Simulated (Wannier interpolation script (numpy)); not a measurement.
# The intrinsic spin Hall effect of Ga₂Pt

Ga₂Pt in the cubic space group Fm3̄m, a = 5.911 Å. Bands with spin–orbit coupling from PBE in Quantum ESPRESSO were turned into Wannier functions on 4 × 4 × 4 k-points and interpolated to 92 × 92 × 92 for the sum, with Fermi occupations at 300 K. σ^z_xy is the flow along x of spin along z, driven by a field along y. Values are in (ħ/e) S/cm and double in the other common unit, ħ/2e. In this cubic crystal one number holds for every such set of perpendicular axes, up to the sign.

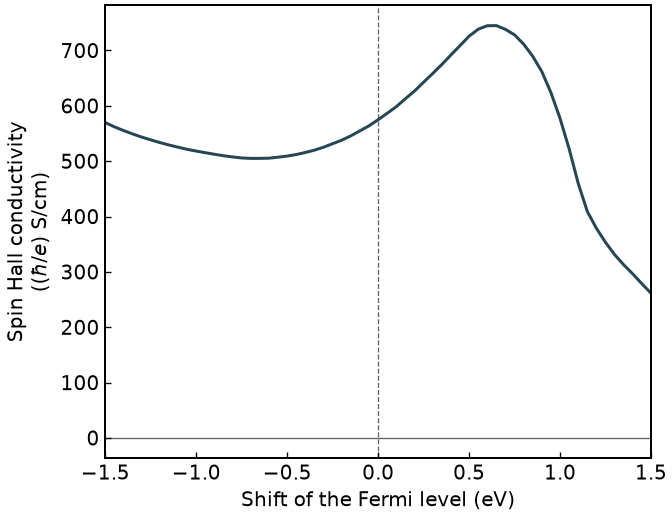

The spin Hall conductivity of the neutral crystal, at zero shift, is 575 (ħ/e) S/cm. Within 0.1 eV to either side it stays between 555 and 598 (ħ/e) S/cm. It keeps its sign over the range shown. The curve lies farthest from zero at +0.65 eV, with 745 (ħ/e) S/cm. Other potentials or Wannier functions can move such values by a tenth or more. The bands are held fixed while the Fermi level moves. Impurity scattering (skew scattering, side jump) isn't included.

Values given without a source come from calculations.

Measured cost of this study's runs, whether or not they are used above (PBE, spin-orbit, Ga2Pt, 3 atoms, cutoff 966 eV), on shared hosts:

| program | run | k-mesh | hardware | wall time |
| --- | --- | --- | --- | --- |
| Quantum ESPRESSO's pw.x | SCF | 6×6×6 | 8 MPI ranks of Arm Neoverse V1 | 30 s |
| Quantum ESPRESSO's pw.x | states at fixed density | 4×4×4 | 8 MPI ranks of Arm Neoverse V1 | 2.3 min |
| Wannier interpolation script | sums over meshes up to 92×92×92 | 4×4×4 | 8 threads of Arm Neoverse V1 | 24 s |

Each time is that of one step. Some steps read the files of earlier runs, which need not all be listed here.
